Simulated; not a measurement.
# LiCl: electron bands

LiCl, cubic, space group Fm3̄m (No. 225), with a = 5.143 Å. The plot shows bands calculated with the PBE functional (a plane-wave cutoff of 420 eV and 8 × 8 × 8 k-points). Dots are the computed points. Zero is the top of the valence band.

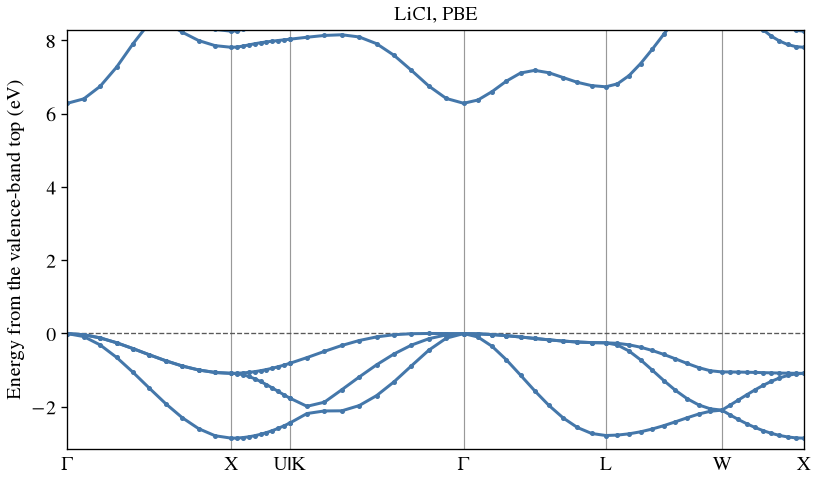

**Where on the path is the highest filled state?** Between Γ and K (about 20 % of the way from Γ).

**Where does the lowest empty state lie?** At Γ.

**Is the gap on this path direct, and how large is it?** It is indirect, but only by 3 meV: 6.28 eV.

Gaps from PBE tend to fall short of measured ones, often by a third or more.

Cost of the run (SCF and bands, PBE, LiCl, 2 atoms, k-mesh 8×8×8, cutoff 420 eV): 0.97 s of wall time on 1 × NVIDIA GB200 (shared by up to 2 runs) with 24 threads of Arm Neoverse V2, shared host.
